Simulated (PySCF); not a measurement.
**CH₃: geometry relaxation (part 1 of 2)**

CH₃, multiplicity 2, SMILES [CH3], computed with B3LYP/def2-TZVPD, UKS, dispersion D3(BJ) (PySCF 2.14.0).

The geometry: force field. Figures and captions count atoms from 1; the log counts them from 0 in places.

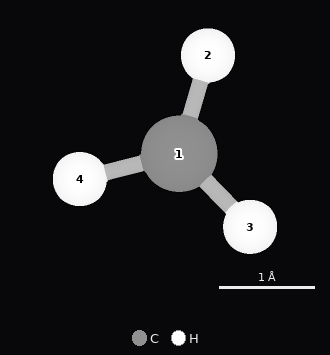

Fig. 1: The structure as given in the input (ball-and-stick view, seen on its broad side; atoms are numbered from 1 in the order of the input). Bond lengths as drawn: C–H 1.08 Å.

**The input (job.py)**
```python
from pyscf import gto, dft
from pyscf.geomopt.geometric_solver import kernel as optimise

mol = gto.M(
    atom='C 0.000000 0.000000 -0.000000; H 1.071990 -0.147930 0.029420; H -0.663340 -0.854440 -0.042740; H -0.408650 1.002370 0.013320',
    verbose=4,
    max_memory=7440,
    basis='def2-tzvpd',
    charge=0,
    spin=1,
)

mf = dft.UKS(mol, xc='b3lyp')
mf.disp = 'd3bj'
mf.grids.level = 4
mf.conv_tol = 1e-09
converged, mol_eq = optimise(mf, maxsteps=100)
print('converged:', converged)
print(mol_eq.tostring())

mf.reset(mol_eq)
mol = mol_eq
mf.kernel()
if not mf.converged:
    mf = mf.newton().run(mf.mo_coeff, mf.mo_occ)
energy = mf.e_tot
print('Final energy', energy)
```

Run on 4 threads of Arm Neoverse V1, 24 GiB of memory available, shared host.

Launched with:
```bash
OMP_NUM_THREADS=4 python job.py
```

**What the program printed**
```
PySCF version 2.14.0

[INPUT] num. atoms = 4
[INPUT] num. electrons = 9
[INPUT] charge = 0
[INPUT] spin (= nelec alpha-beta = 2S) = 1
[INPUT] symmetry False subgroup None
[INPUT] Mole.unit = angstrom
[INPUT] Symbol           X                Y                Z      unit          X                Y                Z       unit  Magmom
[INPUT]  1 C      0.000000000000   0.000000000000   0.000000000000 AA    0.000000000000   0.000000000000   0.000000000000 Bohr   0.0
[INPUT]  2 H      1.071990000000  -0.147930000000   0.029420000000 AA    2.025767508273  -0.279547185607   0.055595742585 Bohr   0.0
[INPUT]  3 H     -0.663340000000  -0.854440000000  -0.042740000000 AA   -1.253530927469  -1.614657589873  -0.080766894564 Bohr   0.0
[INPUT]  4 H     -0.408650000000   1.002370000000   0.013320000000 AA   -0.772236580804   1.894204775480   0.025171151979 Bohr   0.0

nuclear repulsion = 9.64551424418146
number of shells = 28
number of NR pGTOs = 85
number of NR cGTOs = 64
basis = def2-tzvpd
ecp = {}
Create scanner for <class 'pyscf.grad.uks.Gradients'>
Create scanner for <class 'pyscf.dft.uks.UKS'>

#|     Arguments passed to driver run_optimizer():      |#
customengine              <pyscf.geomopt.geometric_solver.PySCFEngine object>
maxiter                   100
----------------------------------------------------------
Custom engine selected.
Bonds will be generated from interatomic distances less than 1.20 times sum of covalent radii
12 internal coordinates being used (instead of 12 Cartesians)
Internal coordinate system (atoms numbered from 1):
Distance 1-2
Distance 1-3
Distance 1-4
Angle 2-1-4
Angle 3-1-4
Out-of-Plane 1-2-3-4
Translation-X 1-4
Translation-Y 1-4
Translation-Z 1-4
Rotation-A 1-4
Rotation-B 1-4
Rotation-C 1-4
<class 'geometric.internal.Distance'> : 3
<class 'geometric.internal.Angle'> : 2
<class 'geometric.internal.OutOfPlane'> : 1
<class 'geometric.internal.TranslationX'> : 1
<class 'geometric.internal.TranslationY'> : 1
<class 'geometric.internal.TranslationZ'> : 1
<class 'geometric.internal.RotationA'> : 1
<class 'geometric.internal.RotationB'> : 1
<class 'geometric.internal.RotationC'> : 1
> ===== Optimization Info: ====
> Job type: Energy minimization
> Maximum number of optimization cycles: 100
> Initial / maximum trust radius (Angstrom): 0.100 / 0.300
> Convergence Criteria:
> Will converge when all 5 criteria are reached:
>  |Delta-E| < 1.00e-06
>  RMS-Grad  < 3.00e-04
>  Max-Grad  < 4.50e-04
>  RMS-Disp  < 1.20e-03
>  Max-Disp  < 1.80e-03
> === End Optimization Info ===

Geometry optimization cycle 1
Cartesian coordinates (Angstrom)
 Atom        New coordinates             dX        dY        dZ
   C   0.000000   0.000000   0.000000    0.000000  0.000000  0.000000
   H   1.071990  -0.147930   0.029420    0.000000  0.000000  0.000000
   H  -0.663340  -0.854440  -0.042740    0.000000  0.000000  0.000000
   H  -0.408650   1.002370   0.013320    0.000000  0.000000  0.000000

WARN: Mole.unit (angstrom) is changed to Bohr

New geometry
   1 C      0.000000000000   0.000000000000   0.000000000000 AA    0.000000000000   0.000000000000   0.000000000000 Bohr
   2 H      1.071990000000  -0.147930000000   0.029420000000 AA    2.025767508273  -0.279547185607   0.055595742585 Bohr
   3 H     -0.663340000000  -0.854440000000  -0.042740000000 AA   -1.253530927469  -1.614657589873  -0.080766894564 Bohr
   4 H     -0.408650000000   1.002370000000   0.013320000000 AA   -0.772236580804   1.894204775480   0.025171151979 Bohr

******** <class 'pyscf.scf.hf.UKS_Scanner'> ********
method = UKS_Scanner
initial guess = minao
damping factor = 0
level_shift factor = 0
DIIS = <class 'pyscf.scf.diis.CDIIS'>
diis_start_cycle = 1
diis_space = 8
diis_damp = 0
SCF conv_tol = 1e-09
SCF conv_tol_grad = None
SCF max_cycles = 50
direct_scf = True
direct_scf_tol = 1e-13
number electrons alpha = 5  beta = 4
XC library pyscf.dft.libxc version 7.0.0
    S. Lehtola, C. Steigemann, M. J.T. Oliveira, and M. A.L. Marques.,  SoftwareX 7, 1–5 (2018)
XC functionals = b3lyp
    P. J. Stephens, F. J. Devlin, C. F. Chabalowski, and M. J. Frisch.,  J. Phys. Chem. 98, 11623 (1994)
radial grids:
    Treutler-Ahlrichs [JCP 102, 346 (1995); DOI:10.1063/1.469408] (M4) radial grids

becke partition: Becke, JCP 88, 2547 (1988); DOI:10.1063/1.454033
pruning grids: <function nwchem_prune>
grids dens level: 4
symmetrized grids: False
atomic radii adjust function: <function treutler_atomic_radii_adjust>
small_rho_cutoff = 0
Set gradient conv threshold to 3.16228e-05
tot grids = 75736
Calc dispersion correction with DFTD3.
Parameters: xc=b3lyp, version=d3bj, atm=False
init E= -39.6729689131442
  alpha nocc = 5  HOMO = -0.206765816058571  LUMO = -0.00339547605632617
  beta  nocc = 4  HOMO = -0.455637609820476  LUMO = -0.206765816058571

WARN: HOMO -0.206765816058571 >= LUMO -0.206765816058571

cycle= 1 E= -39.8510544920942  delta_E= -0.178  |g|= 0.128  |ddm|=  0.8
  alpha nocc = 5  HOMO = -0.197498102035503  LUMO = 0.0200193860846021
  beta  nocc = 4  HOMO = -0.384728606855187  LUMO = -0.0524513784952134
  HOMO = -0.197498102036  LUMO = -0.0524513784952  gap/eV = 3.94692
cycle= 2 E= -39.8521725191323  delta_E= -0.00112  |g|= 0.122  |ddm|= 0.167
  alpha nocc = 5  HOMO = -0.238052488004136  LUMO = 0.0139632021870497
  beta  nocc = 4  HOMO = -0.41834260454471  LUMO = -0.084013041716549
  HOMO = -0.238052488004  LUMO = -0.0840130417165  gap/eV = 4.19163
cycle= 3 E= -39.8601943715052  delta_E= -0.00802  |g|= 0.0114  |ddm|= 0.0798
  alpha nocc = 5  HOMO = -0.237303800782108  LUMO = 0.0147820889498931
  beta  nocc = 4  HOMO = -0.416446337383667  LUMO = -0.0789639275789327
  HOMO = -0.237303800782  LUMO = -0.0789639275789  gap/eV = 4.30865
cycle= 4 E= -39.8602896124911  delta_E= -9.52e-05  |g|= 0.00189  |ddm|= 0.0114
  alpha nocc = 5  HOMO = -0.237228824789707  LUMO = 0.0149631155452319
  beta  nocc = 4  HOMO = -0.415861984363667  LUMO = -0.0780778060493397
  HOMO = -0.23722882479  LUMO = -0.0780778060493  gap/eV = 4.33072
cycle= 5 E= -39.8602945390322  delta_E= -4.93e-06  |g|= 0.000393  |ddm|= 0.00344
  alpha nocc = 5  HOMO = -0.237319098172584  LUMO = 0.014947065737946
  beta  nocc = 4  HOMO = -0.415918979251823  LUMO = -0.0781047691953241
  HOMO = -0.237319098173  LUMO = -0.0781047691953  gap/eV = 4.33244
cycle= 6 E= -39.8602947620021  delta_E= -2.23e-07  |g|= 3.1e-05  |ddm|= 0.000772
  alpha nocc = 5  HOMO = -0.237313018150864  LUMO = 0.0149474299180063
  beta  nocc = 4  HOMO = -0.415915135675462  LUMO = -0.0781076926729263
  HOMO = -0.237313018151  LUMO = -0.0781076926729  gap/eV = 4.33220
cycle= 7 E= -39.8602947634351  delta_E= -1.43e-09  |g|= 2.78e-06  |ddm|= 9.22e-05
  alpha nocc = 5  HOMO = -0.237313868626462  LUMO = 0.0149469804122049
  beta  nocc = 4  HOMO = -0.415917229436398  LUMO = -0.0781088783783019
  HOMO = -0.237313868626  LUMO = -0.0781088783783  gap/eV = 4.33219
cycle= 8 E= -39.8602947634435  delta_E= -8.33e-12  |g|= 2.5e-07  |ddm|= 8.95e-06
  alpha nocc = 5  HOMO = -0.237313806832063  LUMO = 0.0149470163957695
  beta  nocc = 4  HOMO = -0.415917139425986  LUMO = -0.0781088251658879
  HOMO = -0.237313806832  LUMO = -0.0781088251659  gap/eV = 4.33219
Extra cycle  E= -39.8602947634434  delta_E= 1.42e-14  |g|= 4.56e-08  |ddm|= 8.44e-07
converged SCF energy = -39.8602947634434  <S^2> = 0.75367366  2S+1 = 2.0036703

******** <class 'pyscf.grad.rhf.Gradients_Scanner'> for <class 'pyscf.scf.hf.UKS_Scanner'> ********
unit = Eh/Bohr
grid_response = False
Calc dispersion correction with DFTD3.
Parameters: xc=b3lyp, version=d3bj, atm=False
--------------- UKS_Scanner gradients ---------------
         x                y                z
0 C     0.0000010346    -0.0000009343    -0.0000000737
1 H     0.0024094263    -0.0003326319     0.0000661117
2 H    -0.0014913256    -0.0019213968    -0.0000960207
3 H    -0.0009191914     0.0022549207     0.0000299439
----------------------------------------------
cycle 1: E = -39.8602947634  dE = -39.8603  norm(grad) = 0.00421614
Step    0 : Gradient = 2.108e-03/2.435e-03 (rms/max) Energy = -39.8602947634
Hessian Eigenvalues: 4.50000e-02 5.00000e-02 5.00000e-02 ... 3.56878e-01 3.56880e-01 3.56881e-01

Geometry optimization cycle 2
Cartesian coordinates (Angstrom)
 Atom        New coordinates             dX        dY        dZ
   C   0.000001  -0.000000   0.000001    0.000001 -0.000000  0.000001
   H   1.068418  -0.147435   0.029323   -0.003572  0.000495 -0.000097
   H  -0.661130  -0.851589  -0.042599    0.002210  0.002851  0.000141
   H  -0.407286   0.999026   0.013277    0.001364 -0.003344 -0.000043
New geometry
   1 C      0.000000719358  -0.000000162840   0.000001068460 AA    0.000001359390  -0.000000307722   0.000002019097 Bohr
   2 H      1.068418305194  -0.147435144067   0.029322710719 AA    2.019017983289  -0.278612043422   0.055411892489 Bohr
   3 H     -0.661130402775  -0.851589167300  -0.042598706029 AA   -1.249355393869  -1.609270296843  -0.080499887655 Bohr
   4 H     -0.407286248273   0.999026267290   0.013276568310 AA   -0.769659463537   1.887886036425   0.025089077980 Bohr

******** <class 'pyscf.scf.hf.UKS_Scanner'> ********
method = UKS_Scanner
initial guess = minao
damping factor = 0
level_shift factor = 0
DIIS = <class 'pyscf.scf.diis.CDIIS'>
diis_start_cycle = 1
diis_space = 8
diis_damp = 0
SCF conv_tol = 1e-09
SCF conv_tol_grad = None
SCF max_cycles = 50
direct_scf = True
direct_scf_tol = 1e-13
number electrons alpha = 5  beta = 4
XC library pyscf.dft.libxc version 7.0.0
    S. Lehtola, C. Steigemann, M. J.T. Oliveira, and M. A.L. Marques.,  SoftwareX 7, 1–5 (2018)
XC functionals = b3lyp
    P. J. Stephens, F. J. Devlin, C. F. Chabalowski, and M. J. Frisch.,  J. Phys. Chem. 98, 11623 (1994)
radial grids:
    Treutler-Ahlrichs [JCP 102, 346 (1995); DOI:10.1063/1.469408] (M4) radial grids

becke partition: Becke, JCP 88, 2547 (1988); DOI:10.1063/1.454033
pruning grids: <function nwchem_prune>
grids dens level: 4
symmetrized grids: False
atomic radii adjust function: <function treutler_atomic_radii_adjust>
small_rho_cutoff = 0
Set gradient conv threshold to 3.16228e-05
tot grids = 75736
Calc dispersion correction with DFTD3.
Parameters: xc=b3lyp, version=d3bj, atm=False
init E= -39.8627910619735
  alpha nocc = 5  HOMO = -0.234962772556536  LUMO = 0.0165311604543916
  beta  nocc = 4  HOMO = -0.414317272829143  LUMO = -0.0758939495996991
  HOMO = -0.234962772557  LUMO = -0.0758939495997  gap/eV = 4.32848
cycle= 1 E= -39.8603170915912  delta_E= 0.00247  |g|= 0.00165  |ddm|= 0.00473
  alpha nocc = 5  HOMO = -0.237964800329763  LUMO = 0.0150285766306837
  beta  nocc = 4  HOMO = -0.417271132093563  LUMO = -0.0787295111754389
  HOMO = -0.23796480033  LUMO = -0.0787295111754  gap/eV = 4.33301
cycle= 2 E= -39.8603171978305  delta_E= -1.06e-07  |g|= 0.00191  |ddm|= 0.00233
  alpha nocc = 5  HOMO = -0.237363841269758  LUMO = 0.0151394053837137
  beta  nocc = 4  HOMO = -0.416743806974312  LUMO = -0.0782077132180916
  HOMO = -0.23736384127  LUMO = -0.0782077132181  gap/eV = 4.33086
cycle= 3 E= -39.8603191246044  delta_E= -1.93e-06  |g|= 9.09e-05  |ddm|= 0.0011
  alpha nocc = 5  HOMO = -0.237304035238324  LUMO = 0.0151649684102679
  beta  nocc = 4  HOMO = -0.416666411263105  LUMO = -0.0781483594053363
  HOMO = -0.237304035238  LUMO = -0.0781483594053  gap/eV = 4.33085
cycle= 4 E= -39.8603191290691  delta_E= -4.46e-09  |g|= 9.55e-06  |ddm|= 8.28e-05
  alpha nocc = 5  HOMO = -0.237298694301636  LUMO = 0.0151672604677771
  beta  nocc = 4  HOMO = -0.416662100934412  LUMO = -0.0781429790547676
  HOMO = -0.237298694302  LUMO = -0.0781429790548  gap/eV = 4.33085
cycle= 5 E= -39.8603191291199  delta_E= -5.08e-11  |g|= 7.61e-07  |ddm|= 1.74e-05
  alpha nocc = 5  HOMO = -0.237298836992707  LUMO = 0.0151672657798301
  beta  nocc = 4  HOMO = -0.416662192352173  LUMO = -0.0781431351578838
  HOMO = -0.237298836993  LUMO = -0.0781431351579  gap/eV = 4.33085
Extra cycle  E= -39.8603191291204  delta_E= -5.26e-13  |g|= 3.72e-07  |ddm|= 1.35e-06
converged SCF energy = -39.8603191291204  <S^2> = 0.75363697  2S+1 = 2.0036337

******** <class 'pyscf.grad.rhf.Gradients_Scanner'> for <class 'pyscf.scf.hf.UKS_Scanner'> ********
unit = Eh/Bohr
grid_response = False
Calc dispersion correction with DFTD3.
Parameters: xc=b3lyp, version=d3bj, atm=False
--------------- UKS_Scanner gradients ---------------
         x                y                z
0 C    -0.0000000244    -0.0000001997    -0.0000000423
1 H    -0.0000606053     0.0000085719    -0.0000016817
2 H     0.0000373937     0.0000484445     0.0000024812
3 H     0.0000231834    -0.0000568584    -0.0000007940
```

Timing: the PySCF run behind this (4 atoms in its input) took 8.7 s (wall time) on 4 threads of Arm Neoverse V1. The machine was shared, so the time is rough.
